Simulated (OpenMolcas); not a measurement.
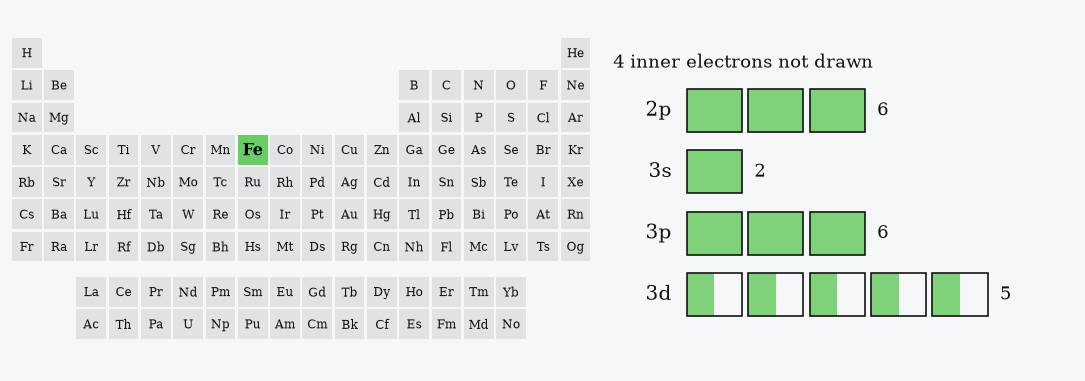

Left, the place of iron in the periodic table; right, the outer shells of the leading configuration of the lowest level: a box for each of the 2l + 1 orbitals, shaded by the share of the shell that is filled, with the electron count at the right.

# Fe³⁺: multiconfigurational calculation (part 1 of 2)

System: Fe³⁺, among 3 point charges of −2 e at 1.81 Å, trigonal planar (D3h), whose field is part of the energies.
Method: state-averaged CASSCF, active space 5 electrons in the shell 3d, basis ANO-RCC-VTZP, DKH2 scalar Hamiltonian, spin-orbit coupling by RASSI with atomic mean-field integrals (OpenMolcas).

Input:
```
&GATEWAY
Coord
1

Fe 0.0 0.0 0.0
Basis=ANO-RCC-VTZP
Group=NoSym
NoMove
AngMom=0.0 0.0 0.0
AMFI
XField
3 Angstrom 0
1.810000 0.000000 0.000000 -2.000000
-0.905000 1.567506 0.000000 -2.000000
-0.905000 -1.567506 0.000000 -2.000000
&SEWARD
&RASSCF
FileOrb=start.orb
Symmetry=1
Spin=6
nActEl=5 0 0
Inactive=9
Ras2=5
CIRoot=1 1 1
SDav=1
CIMx=300
Iter=120 100
PrWF=0.3
OrbListing=Nothing
MaxOrb=0
>>> COPY $Project.JobIph JOB001
&RASSCF
FileOrb=start.orb
Symmetry=1
Spin=4
nActEl=5 0 0
Inactive=9
Ras2=5
CIRoot=24 24 1
SDav=24
CIMx=300
Iter=120 100
PrWF=0.3
OrbListing=Nothing
MaxOrb=0
>>> COPY $Project.JobIph JOB002
&RASSCF
FileOrb=start.orb
Symmetry=1
Spin=2
nActEl=5 0 0
Inactive=9
Ras2=5
CIRoot=75 75 1
SDav=75
CIMx=300
Iter=120 100
PrWF=0.3
OrbListing=Nothing
MaxOrb=0
>>> COPY $Project.JobIph JOB003
&RASSI
NrOfJobIphs=3 1 24 75
1
1 2 3 4 5 6 7 8 9 10 11 12 13 14 15 16 17 18 19 20 21 22 23 24
1 2 3 4 5 6 7 8 9 10 11 12 13 14 15 16 17 18 19 20 21 22 23 24 25 26 27
28 29 30 31 32 33 34 35 36 37 38 39 40 41 42 43 44 45 46 47 48 49 50 51
52 53 54 55 56 57 58 59 60 61 62 63 64 65 66 67 68 69 70 71 72 73 74 75
IphNames
JOB001
JOB002
JOB003
EJob
SpinOrbit
DIPRint=1.0
SOCoupling=1000.0
Subsets=2
Property=9
'ANGMOM' 1 'ANGMOM' 2 'ANGMOM' 3 'MLTPL  1' 1 'MLTPL  1' 2 'MLTPL  1' 3
'AMFI' 1 'AMFI' 2 'AMFI' 3
SOProperty=3
'ANGMOM' 1 'ANGMOM' 2 'ANGMOM' 3
```

The file start.orb holds starting orbitals from an earlier step. A driver script formed the levels outside the program, from RASSI's spin-orbit matrix and the active-space energies, averaged over the components of each term or state.

Command:
```bash
OMP_NUM_THREADS=1 MOLCAS_MEM=1689 MOLCAS_PROJECT=a pymolcas a.inp > a.log  # once for each step of the input, in one work folder
```

Output (extracts):
```
--- SEWARD ---
Basis set label: FE.ANO-RCC...6S5P3D2F1G.

      Electronic valence basis set:
      ------------------
      Associated Effective Charge  26.000000 au
      Associated Actual Charge     26.000000 au
      Nuclear Model: Point charge

      Shell  nPrim  nBasis  Cartesian Spherical Contaminant
         s      21       6        X
         p      15       5        X
         d      10       3                 X
         f       6       2                 X
         g       4       1                 X
                  Relativistic Douglas-Kroll-Hess integrals:
                    - DKH order of Hamiltonian: 2
                    - DKH order of Properties : 0
                  Atomic mean-field integrals
--- RASSCF ---
Wave function specifications:
      -----------------------------

      Number of closed shell electrons          18
      Number of electrons in active shells       5
      Max number of holes in RAS1 space          0
      Max nr of electrons in RAS3 space          0
      Number of inactive orbitals                9
      Number of active orbitals                  5
      Number of secondary orbitals              45
      Spin quantum number                      2.5
      State symmetry                             1
Orbital specifications:
      -----------------------

      Symmetry species                           1
                                                 a
      Frozen orbitals                            0
      Inactive orbitals                          9
      Active orbitals                            5
      RAS1 orbitals                              0
      RAS2 orbitals                              5
      RAS3 orbitals                              0
      Secondary orbitals                        45
      Deleted orbitals                           0
      Number of basis functions                 59
      Number of CSFs                             1
      Number of root(s) required                 1
      Iter CI   SX   CI       RASSCF       Energy    max ROT     max BLB   max BLB  Level Ln srch  Step   QN
          iter iter root      energy       change     param      element    value   shift minimum  type update
 Nr of preliminary CI iterations:   1
      Total energies have been shifted. Add                -1000.00 au
        1   1   12    1  -274.46261643    0.00E+00  -1.88E-01*   7  21 1 -3.98E-01*  0.08   0.00    SX    NO
        2   1   13    1  -274.72265340   -2.60E-01* -3.65E-02    9  23 1  2.74E-01*  0.46   0.00    SX    NO
        3   1   12    1  -274.75549850   -3.28E-02* -1.93E-02    7  21 1 -8.03E-02*  0.30   0.00    SX    NO
        4   1   12    1  -274.75977796   -4.28E-03* -9.03E-03    9  23 1  4.14E-02*  0.37   0.00    SX    NO
        5   1   11    1  -274.76066113   -8.83E-04* -2.46E-03    8  22 1 -1.70E-02*  0.34   0.70    QN   YES
        6   1    9    1  -274.76086403   -2.03E-04* -3.89E-04   12  15 1 -3.09E-04*  0.34   1.01    QN   YES
        7   1    8    1  -274.76086455   -5.24E-07* -1.79E-04    7  14 1  1.09E-04*  0.34   1.46    LS   YES
        8   1    6    1  -274.76086461   -5.82E-08* -2.45E-05    7  21 1  6.14E-05   0.34   1.00    QN   YES
        9   1    5    1  -274.76086462   -7.72E-09  -5.24E-06    7  14 1  1.26E-05   0.34   1.13    QN   YES
      Convergence after  9 iterations
       10   1    5    1  -274.76086462   -2.96E-10  -5.24E-06    8  10 1 -3.15E-06   0.34   1.13    QN   YES
      Natural orbitals and occupation numbers for root  1
      sym 1:   1.000000   1.000000   1.000000   1.000000   1.000000
::    RASSCF root number  1 Total energy:  -1274.76086462
--- RASSCF ---
Wave function specifications:
      -----------------------------

      Number of closed shell electrons          18
      Number of electrons in active shells       5
      Max number of holes in RAS1 space          0
      Max nr of electrons in RAS3 space          0
      Number of inactive orbitals                9
      Number of active orbitals                  5
      Number of secondary orbitals              45
      Spin quantum number                      1.5
      State symmetry                             1
Orbital specifications:
      -----------------------

      Symmetry species                           1
                                                 a
      Frozen orbitals                            0
      Inactive orbitals                          9
      Active orbitals                            5
      RAS1 orbitals                              0
      RAS2 orbitals                              5
      RAS3 orbitals                              0
      Secondary orbitals                        45
      Deleted orbitals                           0
      Number of basis functions                 59
      Number of CSFs                            24
      Number of root(s) required                24
      Iter CI   SX   CI       RASSCF       Energy    max ROT     max BLB   max BLB  Level Ln srch  Step   QN
          iter iter root      energy       change     param      element    value   shift minimum  type update
 Nr of preliminary CI iterations:   1
      Total energies have been shifted. Add                -1000.00 au
        1   1   12    0  -274.54556839    0.00E+00   1.33E-02   10  27 1 -2.26E-02*  0.33   0.00    SX    NO
        2   1    9    0  -274.54683229   -1.26E-03*  1.96E-03    7  23 1 -2.01E-02*  0.31   0.00    SX    NO
        3   1   10    0  -274.54696841   -1.36E-04* -1.71E-03    7  23 1  4.74E-03*  0.32   0.00    SX    NO
        4   1    9    0  -274.54699260   -2.42E-05*  6.10E-04    8  22 1 -3.28E-03*  0.31   0.00    SX    NO
        5   1    8    0  -274.54699754   -4.93E-06* -2.31E-04    7  23 1  1.29E-03*  0.31   0.69    QN   YES
        6   1    7    0  -274.54699889   -1.36E-06* -2.94E-05    8  22 1 -3.52E-05   0.31   1.01    QN   YES
        7   1    5    0  -274.54699890   -3.10E-09   1.34E-05    8  22 1 -1.14E-05   0.31   1.39    QN   YES
      Convergence after  7 iterations
        8   1    5    0  -274.54699890   -2.89E-10   1.34E-05    7  23 1  1.08E-06   0.31   1.39    QN   YES
      Natural orbitals and occupation numbers for root  1
      sym 1:   0.713036   1.286964   0.713036   1.286964   1.000000
      Natural orbitals and occupation numbers for root  2
      sym 1:   0.712877   1.287123   0.712877   1.287123   1.000000
      Natural orbitals and occupation numbers for root  3
      sym 1:   0.513394   1.000000   1.000000   1.000000   1.486606
::    RASSCF root number  1 Total energy:  -1274.60408131
::    RASSCF root number  2 Total energy:  -1274.60398974
::    RASSCF root number  3 Total energy:  -1274.60354274
::    RASSCF root number  4 Total energy:  -1274.60354274
::    RASSCF root number  5 Total energy:  -1274.59750009
::    RASSCF root number  6 Total energy:  -1274.59750009
::    RASSCF root number  7 Total energy:  -1274.59352084
::    RASSCF root number  8 Total energy:  -1274.59005664
::    RASSCF root number  9 Total energy:  -1274.59005664
::    RASSCF root number 10 Total energy:  -1274.58622817
::    RASSCF root number 11 Total energy:  -1274.58622817
::    RASSCF root number 12 Total energy:  -1274.56443363
::    RASSCF root number 13 Total energy:  -1274.56443362
::    RASSCF root number 14 Total energy:  -1274.56434864
::    RASSCF root number 15 Total energy:  -1274.54945152
::    RASSCF root number 16 Total energy:  -1274.53831610
::    RASSCF root number 17 Total energy:  -1274.53831610
::    RASSCF root number 18 Total energy:  -1274.47887200
::    RASSCF root number 19 Total energy:  -1274.46681658
::    RASSCF root number 20 Total energy:  -1274.46681658
::    RASSCF root number 21 Total energy:  -1274.46399730
::    RASSCF root number 22 Total energy:  -1274.46398318
::    RASSCF root number 23 Total energy:  -1274.45597055
::    RASSCF root number 24 Total energy:  -1274.45597055
--- RASSCF ---
Wave function specifications:
      -----------------------------

      Number of closed shell electrons          18
      Number of electrons in active shells       5
      Max number of holes in RAS1 space          0
      Max nr of electrons in RAS3 space          0
      Number of inactive orbitals                9
      Number of active orbitals                  5
      Number of secondary orbitals              45
      Spin quantum number                      0.5
      State symmetry                             1
Orbital specifications:
      -----------------------

      Symmetry species                           1
                                                 a
      Frozen orbitals                            0
      Inactive orbitals                          9
      Active orbitals                            5
      RAS1 orbitals                              0
      RAS2 orbitals                              5
      RAS3 orbitals                              0
      Secondary orbitals                        45
      Deleted orbitals                           0
      Number of basis functions                 59
      Number of CSFs                            75
      Number of root(s) required                75
      Iter CI   SX   CI       RASSCF       Energy    max ROT     max BLB   max BLB  Level Ln srch  Step   QN
          iter iter root      energy       change     param      element    value   shift minimum  type update
 Nr of preliminary CI iterations:   1
      Total energies have been shifted. Add                -1000.00 au
        1   1   11    0  -274.41953988    0.00E+00  -8.02E-03   10  27 1 -1.37E-02*  0.31   0.00    SX    NO
        2   1   10    0  -274.41999477   -4.55E-04*  1.29E-03    7  23 1 -1.22E-02*  0.29   0.00    SX    NO
        3   1   10    0  -274.42004619   -5.14E-05* -1.02E-03    7  23 1  3.17E-03*  0.30   0.00    SX    NO
        4   1    8    0  -274.42005608   -9.89E-06* -4.29E-04    9  21 1 -2.16E-03*  0.29   0.00    SX    NO
        5   1    8    0  -274.42005827   -2.19E-06* -1.47E-04    7  23 1  9.04E-04*  0.30   0.68    QN   YES
        6   1    6    0  -274.42005893   -6.61E-07* -1.57E-05    9  21 1 -2.06E-05   0.30   1.01    QN   YES
        7   1    5    0  -274.42005894   -1.31E-09   7.58E-06    9  21 1 -6.71E-06   0.30   1.43    QN   YES
      Convergence after  7 iterations
        8   1    5    0  -274.42005894   -1.40E-10   7.58E-06    7  23 1  7.53E-07   0.30   1.43    QN   YES
      Natural orbitals and occupation numbers for root  1
      sym 1:   0.803229   1.139880   0.803229   1.139880   1.113783
      Natural orbitals and occupation numbers for root  2
      sym 1:   0.794260   1.245792   0.794260   1.245791   0.919897
      Natural orbitals and occupation numbers for root  3
      sym 1:   0.809888   1.198306   0.786509   1.139911   1.065387
::    RASSCF root number  1 Total energy:  -1274.52800417
::    RASSCF root number  2 Total energy:  -1274.52786601
::    RASSCF root number  3 Total energy:  -1274.52782129
::    RASSCF root number  4 Total energy:  -1274.52782129
::    RASSCF root number  5 Total energy:  -1274.52781600
::    RASSCF root number  6 Total energy:  -1274.52777999
::    RASSCF root number  7 Total energy:  -1274.52777999
::    RASSCF root number  8 Total energy:  -1274.52657812
::    RASSCF root number  9 Total energy:  -1274.52657812
::    RASSCF root number 10 Total energy:  -1274.52230510
::    RASSCF root number 11 Total energy:  -1274.52230510
::    RASSCF root number 12 Total energy:  -1274.52053867
::    RASSCF root number 13 Total energy:  -1274.52053861
::    RASSCF root number 14 Total energy:  -1274.50199187
::    RASSCF root number 15 Total energy:  -1274.50199187
::    RASSCF root number 16 Total energy:  -1274.49930572
::    RASSCF root number 17 Total energy:  -1274.49918492
::    RASSCF root number 18 Total energy:  -1274.49791297
::    RASSCF root number 19 Total energy:  -1274.49791297
::    RASSCF root number 20 Total energy:  -1274.49748529
::    RASSCF root number 21 Total energy:  -1274.49265433
::    RASSCF root number 22 Total energy:  -1274.49199256
::    RASSCF root number 23 Total energy:  -1274.49199256
::    RASSCF root number 24 Total energy:  -1274.49149738
::    RASSCF root number 25 Total energy:  -1274.49149738
::    RASSCF root number 26 Total energy:  -1274.49018245
::    RASSCF root number 27 Total energy:  -1274.49018245
::    RASSCF root number 28 Total energy:  -1274.48569917
::    RASSCF root number 29 Total energy:  -1274.48564814
::    RASSCF root number 30 Total energy:  -1274.47907761
```

(Continued in part 2.) Outcome of the run: converged.

Time and hardware: the OpenMolcas run behind this took 29 s of wall time on one thread of Intel Xeon Platinum 8488C (Sapphire Rapids). The host was shared with other jobs.
